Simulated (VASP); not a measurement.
# A VASP study of HfSiO4 (Hafnon) (LDA): structure first, properties next

How well does LDA reproduce what experiment finds for HfSiO4 (Hafnon)? The cell is relaxed first, and properties follow on it. The steps: relaxing cell and atoms (LDA), second relaxation, single point with fields (LDA), bands along the symmetry lines (LDA), total and projected DOS (LDA), elastic tensor by finite strains (LDA), field gradients at the nuclei (LDA) and independent-particle dielectric function (LDA). The start is a cell from a database of measured crystal structures.

Calculated with VASP 6.6.1; LDA; plane waves and PAW (Hf_pv, Si, O).

Experimental background.

For HfSiO4, zircon-type tetragonal (literature hafnon), “The physical and mechanical properties of hafnium orthosilicate: experiments and first-principles calculations” (2020, arxiv:2003.07546) quotes earlier work: lattice constant a (a of conventional tetragonal cell) 6.5725 Å; lattice constant c (c of conventional tetragonal cell) 5.9632 Å.

## (1) The structure

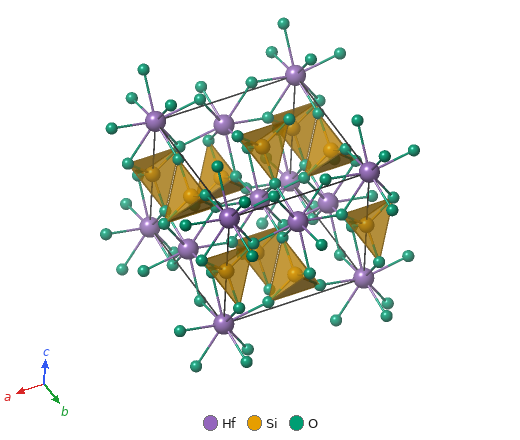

The starting structure, seen from a free direction (hafnium purple, silicon orange, oxygen teal). This picture shows the conventional cell, with its axes. Some periodic images of atoms are drawn too.

As a file:

```xyz
12
Lattice="-3.2862 3.2862 2.9816 3.2862 -3.2862 2.9816 3.2862 3.2862 -2.9816" Properties=species:S:1:pos:R:3 pbc="T T T"
Hf    0.0000    3.2862    1.4908
Hf    0.0000    0.0000    0.0000
Si    3.2862    0.0000    1.4908
Si    0.0000    0.0000    2.9816
O     3.2862    2.0736   -1.0746
O     4.4989    0.0000    0.4162
O     0.0000    1.2126    1.9070
O     2.0736    0.0000    0.4162
O     3.2862    1.2126    2.5654
O     1.2126    0.0000    4.0562
O     3.2863   -1.2126    2.5654
O     2.0736    3.2862    1.0746
```

## (2) Relaxing cell and atoms (LDA)

Properties are meant for the cell that this level of theory prefers, so cell and atoms are relaxed first (ISIF = 3) until forces and stress are small; EDIFFG sets the threshold. LDA, the lowest rung, knows the local density alone.

INCAR

```
SYSTEM = HfSiO4
PREC = Accurate
ENCUT = 520
EDIFF = 1E-06
NELM = 100
ISMEAR = 0
SIGMA = 0.05
LREAL = .FALSE.
ALGO = Normal
GGA = CA
NBANDS = 50
LASPH = .TRUE.
LORBIT = 11
LWAVE = .FALSE.
LCHARG = .FALSE.
KPAR = 8
IBRION = 2
NSW = 60
ISIF = 3
EDIFFG = -0.01
```

POSCAR

```
HfSiO4
1.0
   -3.2862500000      3.2862500000      2.9816000000
    3.2862500000     -3.2862500000      2.9816000000
    3.2862500000      3.2862500000     -2.9816000000
Hf Si O
2 2 8
Direct
    0.7500000000      0.2500000000      0.5000000000
    0.0000000000      0.0000000000      0.0000000000
    0.2500000000      0.7500000000      0.5000000000
    0.5000000000      0.5000000000      0.0000000000
    0.1353000000      0.3198000000      0.8155000000
    0.0698000000      0.7543000000      0.6845000000
    0.5043000000      0.3198000000      0.1845000000
    0.0698000000      0.3853000000      0.3155000000
    0.6147000000      0.9302000000      0.6845000000
    0.6802000000      0.8647000000      0.1845000000
    0.2457000000      0.9302000000      0.3155000000
    0.6802000000      0.4957000000      0.8155000000
```

KPOINTS

```
Automatic mesh
0
Gamma
5 5 5
0 0 0
```

PAW data sets: Hf_pv, Si and O (LDA family, release 64).

Launch:

```
> mpirun -np 8 vasp_std
```

Output:

```text
[banner, memory and clock lines left out]
running    8 mpi-ranks, on    1 nodes
 distrk:  each k-point on    1 cores,    8 groups
 distr:  one band on    1 cores,    1 groups

 POSCAR found type information on POSCAR HfSiO
 POSCAR found :  3 types and      12 ions
|                                                                             |
|           W    W    AA    RRRRR   N    N  II  N    N   GGGG   !!!           |
|           W    W   A  A   R    R  NN   N  II  NN   N  G    G  !!!           |
|           W    W  A    A  R    R  N N  N  II  N N  N  G       !!!           |
|           W WW W  AAAAAA  RRRRR   N  N N  II  N  N N  G  GGG   !            |
|           WW  WW  A    A  R   R   N   NN  II  N   NN  G    G                |
|           W    W  A    A  R    R  N    N  II  N    N   GGGG   !!!           |
|                                                                             |
|     For optimal performance we recommend to set                             |
|       NCORE = 2 up to number-of-cores-per-socket                            |
|     NCORE specifies how many cores store one orbital (NPAR=cpu/NCORE).      |
|     This setting can greatly improve the performance of VASP for DFT.       |
|     The default, NCORE=1 might be grossly inefficient on modern             |
|     multi-core architectures or massively parallel machines. Do your        |
|     Unfortunately you need to use the default for GW and RPA                |
|     calculations (for HF NCORE is supported but not extensively tested      |
|     yet).                                                                   |
|                                                                             |

 LDA part: xc-table for (Slater(with rela. corr.)+CA(PZ))
 , standard interpolation
 POSCAR, INCAR and KPOINTS ok, starting setup
 FFT: planning ... GRIDC
 FFT: planning ... GRID_SOFT
 FFT: planning ... GRID
 WAVECAR not read
 entering main loop
       N       E                     dE             d eps       ncg     rms          rms(c)
DAV:   1     0.438520157724E+03    0.43852E+03   -0.42319E+04  1800   0.149E+03
DAV:   2    -0.108047150254E+03   -0.54657E+03   -0.52873E+03  2200   0.364E+02
DAV:   3    -0.135721900314E+03   -0.27675E+02   -0.27542E+02  2176   0.791E+01
DAV:   4    -0.136064154420E+03   -0.34225E+00   -0.34177E+00  2328   0.963E+00
DAV:   5    -0.136068502894E+03   -0.43485E-02   -0.43466E-02  2256   0.102E+00    0.741E+01
DAV:   6    -0.119414175699E+03    0.16654E+02   -0.67943E+01  2046   0.369E+01    0.612E+01
DAV:   7    -0.119113573968E+03    0.30060E+00   -0.31392E+00  2264   0.838E+00    0.414E+01
DAV:   8    -0.119019293404E+03    0.94281E-01   -0.53390E-01  2214   0.422E+00    0.102E+01
DAV:   9    -0.118974475553E+03    0.44818E-01   -0.17182E-01  2062   0.212E+00    0.263E+00
DAV:  10    -0.118973880281E+03    0.59527E-03   -0.90414E-03  2288   0.494E-01    0.458E-01
DAV:  11    -0.118973735496E+03    0.14478E-03   -0.11912E-03  2168   0.168E-01    0.456E-01
DAV:  12    -0.118973729637E+03    0.58595E-05   -0.11859E-04  2112   0.516E-02    0.166E-01
DAV:  13    -0.118973732882E+03   -0.32456E-05   -0.97538E-06  2376   0.159E-02    0.438E-02
DAV:  14    -0.118973732574E+03    0.30862E-06   -0.57809E-07  1320   0.422E-03
   1 F= -.11897373E+03 E0= -.11897373E+03  d E =-.118974E+03
 curvature:   0.00 expect dE= 0.000E+00 dE for cont linesearch  0.000E+00
 trial: gam= 0.00000 g(F)=  0.112E+00 g(S)=  0.266E+00 ort = 0.000E+00 (trialstep = 0.100E+01)
 search vector abs. value=  0.378E+00
 bond charge predicted
       N       E                     dE             d eps       ncg     rms          rms(c)
DAV:   1    -0.120294191943E+03   -0.13205E+01   -0.62498E+01  1972   0.424E+01    0.222E+01
DAV:   2    -0.119113128969E+03    0.11811E+01   -0.53933E+00  2160   0.109E+01    0.651E+00
DAV:   3    -0.118988439721E+03    0.12469E+00   -0.19059E-01  2014   0.246E+00    0.300E+00
DAV:   4    -0.118965800817E+03    0.22639E-01   -0.95306E-02  2170   0.158E+00    0.238E+00
DAV:   5    -0.118968152347E+03   -0.23515E-02   -0.11062E-02  2286   0.476E-01    0.360E+00
DAV:   6    -0.118965631596E+03    0.25208E-02   -0.67615E-03  2022   0.424E-01    0.112E+00
DAV:   7    -0.118965486852E+03    0.14474E-03   -0.11232E-03  2118   0.160E-01    0.641E-01
DAV:   8    -0.118965406577E+03    0.80275E-04   -0.93907E-05  2264   0.422E-02    0.469E-01
DAV:   9    -0.118965355779E+03    0.50799E-04   -0.10760E-04  2058   0.442E-02    0.185E-01
DAV:  10    -0.118965352025E+03    0.37532E-05   -0.87475E-06  2208   0.140E-02    0.122E-01
DAV:  11    -0.118965350177E+03    0.18485E-05   -0.40350E-06  1926   0.914E-03    0.622E-02
DAV:  12    -0.118965349661E+03    0.51611E-06   -0.81881E-07  1224   0.509E-03
   2 F= -.11896535E+03 E0= -.11896535E+03  d E =0.838291E-02
[...]
3 F= -.11906966E+03 E0= -.11906966E+03  d E =-.959298E-01
[...]
4 F= -.11906966E+03 E0= -.11906966E+03  d E =-.959241E-01
[...]
5 F= -.11906953E+03 E0= -.11906953E+03  d E =0.122893E-03
[...]
6 F= -.11907078E+03 E0= -.11907078E+03  d E =-.112044E-02
[...]
7 F= -.11907133E+03 E0= -.11907133E+03  d E =-.551307E-03
[...]
8 F= -.11907133E+03 E0= -.11907133E+03  d E =-.551166E-03
 curvature:  -0.49 expect dE=-0.871E-04 dE for cont linesearch -0.800E-10
 trial: gam= 0.13137 g(F)=  0.760E-04 g(S)=  0.103E-03 ort = 0.516E-06 (trialstep = 0.811E+00)
 search vector abs. value=  0.207E-03
 bond charge predicted
       N       E                     dE             d eps       ncg     rms          rms(c)
DAV:   1    -0.119071541578E+03   -0.21336E-03   -0.30236E-02  1804   0.882E-01    0.239E-01
DAV:   2    -0.119071418271E+03    0.12331E-03   -0.10154E-03  2180   0.154E-01    0.841E-02
DAV:   3    -0.119071395369E+03    0.22902E-04   -0.35102E-05  2028   0.335E-02    0.368E-02
DAV:   4    -0.119071391322E+03    0.40475E-05   -0.15799E-05  2162   0.214E-02    0.267E-02
DAV:   5    -0.119071391447E+03   -0.12461E-06   -0.14070E-06  1302   0.585E-03
   9 F= -.11907139E+03 E0= -.11907139E+03  d E =-.631981E-04
 trial-energy change:   -0.000063  1 .order   -0.000066   -0.000145    0.000013
 step:   0.7424(harm=  0.7424)  dis= 0.00060  next Energy=  -119.071395 (dE=-0.663E-04)
 reached required accuracy - stopping structural energy minimisation
```

It took 3 min on 8 MPI ranks of Intel Xeon Platinum 8259CL at 2.50GHz (Skylake/Cascade Lake), shared host; peak memory 2.6 GiB.

Lines that name or quote the potential files are left out of all logs, and their timing lines are given in words.

Parts of OUTCAR (step 2):

```text
ion  position               nearest neighbor table
   1  0.750  0.250  0.500-   5 2.11   7 2.11  10 2.11  12 2.11   9 2.26   6 2.26   8 2.26  11 2.26
                             3 2.98   3 2.98   2 3.61   2 3.61   2 3.61   2 3.61
   2  0.000  0.000  0.000-   6 2.11   8 2.11   9 2.11  11 2.11   7 2.26  10 2.26   5 2.26  12 2.26
                             4 2.98   4 2.98   1 3.61   1 3.61   1 3.61   1 3.61
   3  0.250  0.750  0.500-   6 1.62   8 1.62   9 1.62  11 1.62   1 2.98   1 2.98
   4  0.500  0.500  0.000-   5 1.62   7 1.62  10 1.62  12 1.62   2 2.98   2 2.98
   5  0.135  0.320  0.816-   4 1.62   1 2.11   2 2.26
   6  0.070  0.754  0.684-   3 1.62   2 2.11   1 2.26
   7  0.504  0.320  0.184-   4 1.62   1 2.11   2 2.26
   8  0.070  0.385  0.316-   3 1.62   2 2.11   1 2.26
   9  0.615  0.930  0.684-   3 1.62   2 2.11   1 2.26
  10  0.680  0.865  0.184-   4 1.62   1 2.11   2 2.26
  11  0.246  0.930  0.316-   3 1.62   2 2.11   1 2.26
  12  0.680  0.496  0.816-   4 1.62   1 2.11   2 2.26

  LATTYP: Found a body centered tetragonal cell.
 ALAT       =     6.5725000000
 C/A-ratio  =     0.9072955496

 Subroutine GETGRP returns: Found 16 space group operations
 (whereof  8 operations were pure point group operations)

The static configuration has the point symmetry D_2d.
 The point group associated with its full space group is D_4h.

 Found     18 irreducible k-points:

   k-points           NKPTS =     18   k-points in BZ     NKDIM =     18   number of bands    NBANDS=     50

   dimension x,y,z NGX =    42 NGY =   42 NGZ =   42
   dimension x,y,z NGXF=    84 NGYF=   84 NGZF=   84

   ENCUT  =  520.0 eV  38.22 Ry    6.18 a.u.  10.27 10.27 10.27*2*pi/ulx,y,z

   NELECT =      76.0000    total number of electrons

 k-points in reciprocal lattice and weights: Automatic mesh
   0.00000000  0.00000000  0.00000000       0.008
   0.20000000 -0.00000000  0.00000000       0.064
   0.40000000 -0.00000000  0.00000000       0.064
   0.20000000  0.20000000  0.00000000       0.064
   0.40000000  0.20000000  0.00000000       0.128
  -0.40000000  0.20000000 -0.00000000       0.128
  -0.20000000  0.20000000  0.00000000       0.032
   0.40000000  0.40000000  0.00000000       0.064
  -0.40000000  0.40000000  0.00000000       0.032
[...]
-0.40000000  0.40000000  0.40000000       0.032
  -0.40000000 -0.40000000  0.40000000       0.016

 average (electrostatic) potential at core
       1 -37.4763       2 -37.4763       3 -85.7491       4 -85.7491       5 -71.1651
       6 -71.1651       7 -71.1651       8 -71.1651       9 -71.1651      10 -71.1651
      11 -71.1651      12 -71.1651

 E-fermi :   3.6255

 k-point     1 :       0.0000    0.0000    0.0000
  band No.  band energies     occupation
    ...
     34       2.6897      2.00000
     35       2.7408      2.00000
     36       2.7719      2.00000
     37       2.7719      2.00000
     38       3.3200      2.00000
     39       9.1838      0.00000
     40       9.5228      0.00000
     41       9.5242      0.00000
     42       9.6637      0.00000
     43       9.6637      0.00000
    ...

 k-point     2 :       0.2000   -0.0000    0.0000
  band No.  band energies     occupation
    ...
     34       2.4200      2.00000
     35       2.6228      2.00000
     36       2.7498      2.00000
     37       2.9226      2.00000
     38       3.2389      2.00000
     39       9.0972      0.00000
     40       9.3864      0.00000
     41       9.6066      0.00000
     42       9.8657      0.00000
     43      10.1558      0.00000
    ...

 k-point     3 :       0.4000   -0.0000    0.0000
  band No.  band energies     occupation
    ...
     34       2.1996      2.00000
     35       2.4327      2.00000
     36       2.4799      2.00000
     37       3.0349      2.00000
     38       3.1486      2.00000
     39       9.0384      0.00000
     40       9.2509      0.00000
     41       9.8959      0.00000
     42      10.1853      0.00000
     43      10.4941      0.00000
    ...

  Total        0.0883474      0.0883474      0.0217742      0.0000000      0.0000000      0.0000000
  in kB        1.1299065      1.1299065      0.2784784      0.0000000      0.0000000      0.0000000
  external PRESSURE =       0.8460971 kB  Pullay stress =       0.0000000 kB

  energy-cutoff  :      520.00
  volume of cell :      125.27
      direct lattice vectors                 reciprocal lattice vectors
    -3.252991310  3.252991310  2.959619293     0.000000000  0.153704684  0.168940648
     3.252991310 -3.252991310  2.959619293     0.153704684  0.000000000  0.168940648
     3.252991310  3.252991310 -2.959619293     0.153704684  0.153704684  0.000000000

 POSITION                                       TOTAL-FORCE (eV/Angst)
 -----------------------------------------------------------------------------------
     -0.00000      3.25299      1.47981        -0.000000     -0.000000      0.000000
     -0.00000      0.00000      0.00000        -0.000000     -0.000000     -0.000000
      3.25299     -0.00000      1.47981        -0.000000     -0.000000      0.000000
      0.00000      0.00000      2.95962        -0.000000     -0.000000     -0.000000
      3.25299      2.04608     -1.08004        -0.000000     -0.002795     -0.006324
      4.45991      0.00000      0.39977         0.002795      0.000000     -0.006324
      0.00000      1.20692      1.87958         0.000000      0.002795     -0.006324
      2.04608      0.00000      0.39977        -0.002795     -0.000000     -0.006324
      3.25299      1.20692      2.55985         0.000000      0.002795      0.006324
      1.20692      0.00000      4.03966         0.002795     -0.000000      0.006324
      3.25299     -1.20692      2.55985        -0.000000     -0.002795      0.006324
      2.04608      3.25299      1.08004        -0.002795     -0.000000      0.006324
 -----------------------------------------------------------------------------------
    total drift:                               -0.000000      0.000000     -0.000000

  FREE ENERGIE OF THE ION-ELECTRON SYSTEM (eV)
  ---------------------------------------------------
  free  energy   TOTEN  =      -119.0713914466 eV

  energy  without entropy=     -119.0713914466  energy(sigma->0) =     -119.07139145

 reached required accuracy - stopping structural energy minimisation

 total charge
# of ion       s       p       d       tot
------------------------------------------
    1        0.307   6.664   1.474   8.446
    2        0.307   6.664   1.474   8.446
    3        0.678   1.046   0.000   1.724
    4        0.678   1.046   0.000   1.724
    5        1.547   3.613   0.000   5.159
    6        1.547   3.613   0.000   5.159
    7        1.547   3.613   0.000   5.159
    8        1.547   3.613   0.000   5.159
    9        1.547   3.613   0.000   5.159
   10        1.547   3.613   0.000   5.159
   11        1.547   3.613   0.000   5.159
   12        1.547   3.613   0.000   5.159
--------------------------------------------------
tot         14.343  44.322   2.948  61.613

[... 3 further parts left out ...]
```

The gap is read on the k-mesh alone, so it is an upper bound where the band edges lie off the mesh. Harder data sets than Hf_pv exist (the GW ones), and pressures, volumes and forces can shift noticeably with them. The run keeps the 16 symmetry operations of its start, so it cannot find a distortion of lower symmetry.

Step by step:

```tsv
step	energy less that of the first step (eV)	largest force (eV/Å)	pressure (GPa)	volume (Å³)
1	0.0000	0.5395	-5.84	128.80
2	0.0084	0.4712	7.54	121.65
3	-0.0959	0.0887	0.32	125.21
4	-0.0959	0.0799	0.44	125.13
5	-0.0958	0.1515	-0.51	125.45
6	-0.0970	0.0539	0.01	125.29
7	-0.0976	0.0139	-0.10	125.36
8	-0.0976	0.0140	-0.10	125.36
9	-0.0977	0.0069	0.08	125.27
```

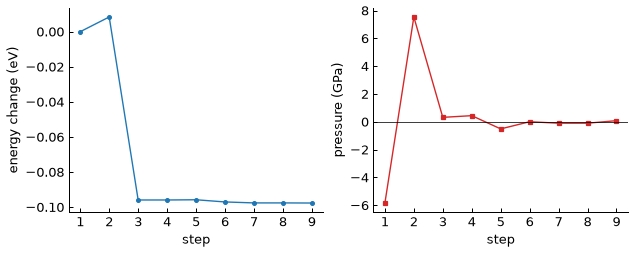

Energy and pressure along the relaxation.

```tsv
conventional cell, symmetrised	before	after	change
a (Å)	6.572	6.506	-1.0 %
b (Å)	6.572	6.506	-1.0 %
c (Å)	5.963	5.919	-0.7 %
volume (Å³/atom)	10.73	10.44	-2.7 %
```

The atoms that moved most (Å, as changes of fractional coordinates times the final cell):

```tsv
atom	dx	dy	dz	length
O5	0.000	-0.007	-0.013	0.015
O8	-0.007	0.000	-0.013	0.015
O6	0.007	0.000	-0.013	0.015
O7	0.000	0.007	-0.013	0.015
O11	0.000	-0.007	0.013	0.015
O12	-0.007	0.000	0.013	0.015
O9	0.000	0.007	0.013	0.015
O10	0.007	0.000	0.013	0.015
```

The relaxed structure:

```xyz
12
Lattice="-3.2530 3.2530 2.9596 3.2530 -3.2530 2.9596 3.2530 3.2530 -2.9596" Properties=species:S:1:pos:R:3 pbc="T T T"
Hf    0.0000    3.2530    1.4798
Hf    0.0000    0.0000    0.0000
Si    3.2530    0.0000    1.4798
Si    0.0000    0.0000    2.9596
O     3.2530    2.0461   -1.0800
O     4.4599    0.0000    0.3998
O     0.0000    1.2069    1.8796
O     2.0461    0.0000    0.3998
O     3.2530    1.2069    2.5599
O     1.2069    0.0000    4.0397
O     3.2530   -1.2069    2.5599
O     2.0461    3.2530    1.0800
```

This step gave:

```yaml
electrons: 76
bands: 50
irreducible_k_points: 18
symmetry_operations: 16
free_energy_toten: -119.0714 eV
fermi_energy: 3.626 eV
pressure: 0.08461 GPa
metallic: no
valence_top_at_k: 0, 0, 0
conduction_bottom_at_k: 0.2, 0.2, 0.2
least_direct_gap_at_k: 0.2, 0.2, 0.2
scf_cycles_over_all_ionic_steps: 69
gap_on_the_k_mesh: 5.421 eV
least_direct_gap_on_the_k_mesh: 5.822 eV
```

It ends with a largest force of 0.007 eV/Å and a pressure of 0.08 GPa. The volume lies -2.7 % from that of the database's start, which holds the thermal and zero-point expansion of its experiment.

[end of part 1 of 6]

[Lines on the potential files, build, host, timing and source positions are cut from VASP's logs without a mark.]

[Logs are printed without paths, hosts, clocks, repeated set-up lines and the standing remarks that a program may print on its own settings, such as how far it seeks lower states.]

[Hosts, paths, dates, database ids (printed as entryN), source tags and the programs' standing remarks are cut or masked in the printed files.]

[A measured line is paired with the nearest computed mode of its activity, which favours agreement.]

[In band tables of VASP the shares of atoms and orbitals are scaled to a sum of 1 inside the atoms' spheres.]
